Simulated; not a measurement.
# How the atoms sit in YTe

YTe, tetragonal, space group P4/nmm (No. 129), a = 4.207 Å and c = 6.299 Å. Cell and atoms were relaxed with PBEsol.

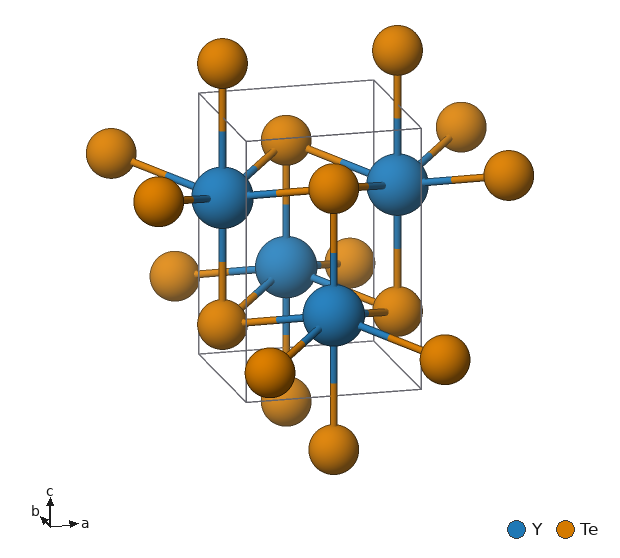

The frame is the conventional cell. Atoms beyond the cell are drawn where they complete the neighbours of those inside.

Each Y has six Te neighbours, five at 3.04–3.06 Å and one at 3.24 Å. Each Te is bound to six Y. Taken together, the bonds run through the whole crystal in three dimensions.

The conventional cell holds 2 formula units in 111.5 Å³, which makes a density of 6.45 g/cm³.

The run (cell relaxation, PBEsol, YTe, 4 atoms, k-mesh 10×10×8, cutoff 420 eV) took 24 s on 4 threads of Arm Neoverse V1, shared host.
